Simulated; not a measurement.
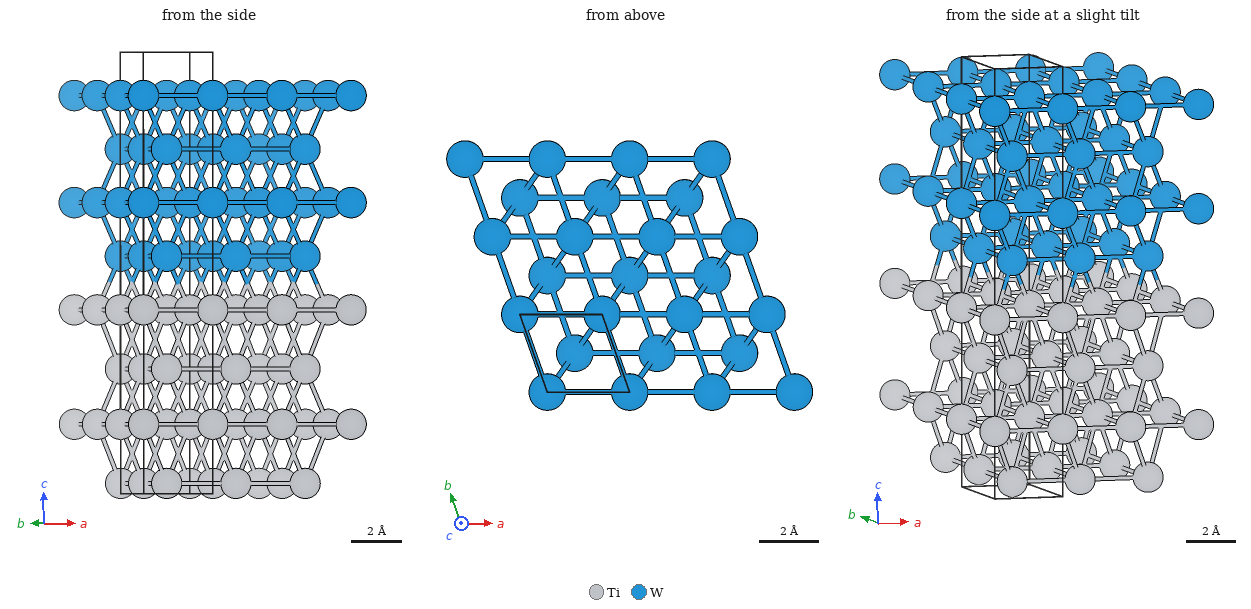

A ball-and-stick picture of a periodic stack of two materials, seen from the side, from above and from the side at a slight tilt; the box is the simulation cell in a reduced setting, and 3×3 cells are drawn in the plane (a layer on the cell's face shows at both ends).

Question: Name the layers and the planes on which they meet.

Answer: Ti (1 1 0) (Im-3m, 4 atoms) and W (1 1 0) (Im-3m, 4 atoms).

Question: Give the in-plane cell and the period of the stack.

Answer: The in-plane vectors are 2.82 and 2.82 Å long, those of Ti, to which W is strained; the stack repeats after 18.0 Å.

The atoms and the stacking vector were relaxed with DFT r2SCAN, scalar-relativistic, plane waves, PAW, the in-plane cell held. The two parents, named as they started, are listed structures, not always the stable forms, and thin layers can change their stacking on relaxation.

Cost: the r2SCAN cell relaxation behind this (8 atoms in its input) took 5.1 min of wall time on 2 threads of Arm Neoverse V1, with a peak memory of 1.4 GiB. The host was shared, so the time is rough. The program was a development build.
